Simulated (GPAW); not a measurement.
System: CdI2-type SnSe2, space group P-3m1, 3 atoms in the cell; a = 3.811 Å, c = 6.136 Å (hexagonal axes). Starting point: LDA, the program's PAW data sets (release 1.2.1) made for this functional, no spin polarisation, no spin-orbit coupling, 4×4×3 k mesh, 400 eV cutoff, Fermi-Dirac smearing of 0.001 eV (GPAW 26.7.0). Many-body step: G0W0 with response ecut 150 eV, frequency ppa and response bands 321, extrapolated in the response cutoff.

In LDA the smallest gap over these k points is 0.62 eV, with direct gaps of 0.87 eV at Γ and 1.22 eV at (0.50, 0.50, 0.33).

**What does G0W0 give?**

Over the k points computed, the smallest gap goes from 0.62 eV in LDA to 1.37 eV in G0W0, a change of +0.75 eV (+121 %). Counted from the valence top, the lowest empty level moves by +0.89 eV at Γ and +0.75 eV at (0.50, 0.50, 0.33), so a scissor shift is only rough (a spread of 0.14 eV). Z lies between 0.77 and 0.80 for the top filled and first empty levels.

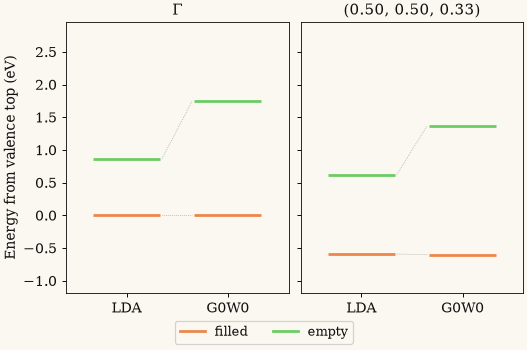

Levels at Γ and (0.50, 0.50, 0.33) in LDA and in G0W0, each set counted from its own valence top. Only the states that were corrected are drawn, so degenerate partners can be missing.

| k point | LDA direct gap (eV) | G0W0 direct gap (eV) |
| --- | --- | --- |
| Γ | 0.87 | 1.75 |
| (0.50, 0.50, 0.33) | 1.22 | 1.97 |

The k mesh is coarse (spacing up to 0.48 Å⁻¹), so the values aren't converged. The quasiparticle gap is taken among the few k points that were corrected. The long-wavelength limit can be off by a per cent or two. An odd mesh through Γ misses points on the zone boundary, where band edges often lie. Spin-orbit coupling is left out, which matters for Sn and Se. The mesh is finite, so these values aren't fully converged.

The GPAW run behind this (3 atoms in its input) needed 11 min of wall time on one thread of Intel Xeon Platinum 8559C (Emerald Rapids). The host was shared with other jobs, which can slow a run.
